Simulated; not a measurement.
# Structure of NaWO₃

NaWO₃ (space group I4/mcm, No. 140), a = 5.472 Å and c = 7.753 Å. The picture shows the structure after relaxing cell and atoms with PBEsol.

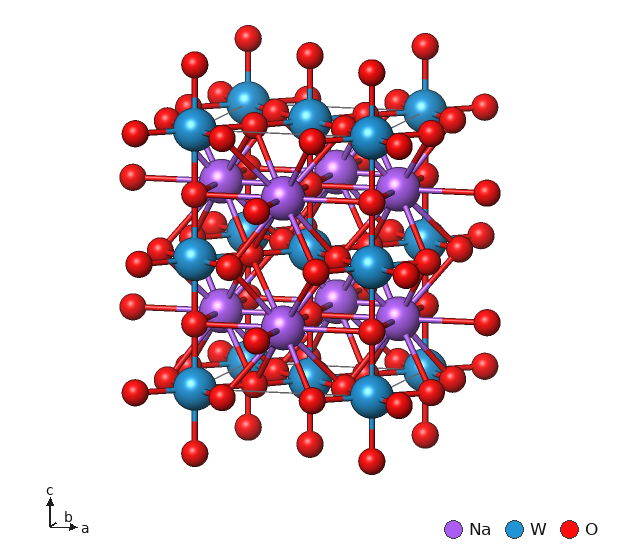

Atoms beyond the cell are drawn where they complete the neighbours of those inside.

Each Na has twelve O neighbours, eight at 2.66–2.74 Å and four at 2.82 Å, at the corners of a distorted cuboctahedron. Around each W lie six O, at the corners of a regular octahedron, 1.94 Å away. The NaO₁₂ cuboctahedra share faces and corners with one another. The WO₆ octahedra share corners with one another. Each O is bound to four Na and two W. The bonds link all atoms into one three-dimensional net.

With 4 formula units in a cell of 232.2 Å³ the density is 7.29 g/cm³.

The run (cell relaxation, PBEsol, NaWO3, 10 atoms, k-mesh 10×10×10, cutoff 420 eV) took 13 s on 4 threads of Intel Xeon 6975P-C (Granite Rapids), shared host.
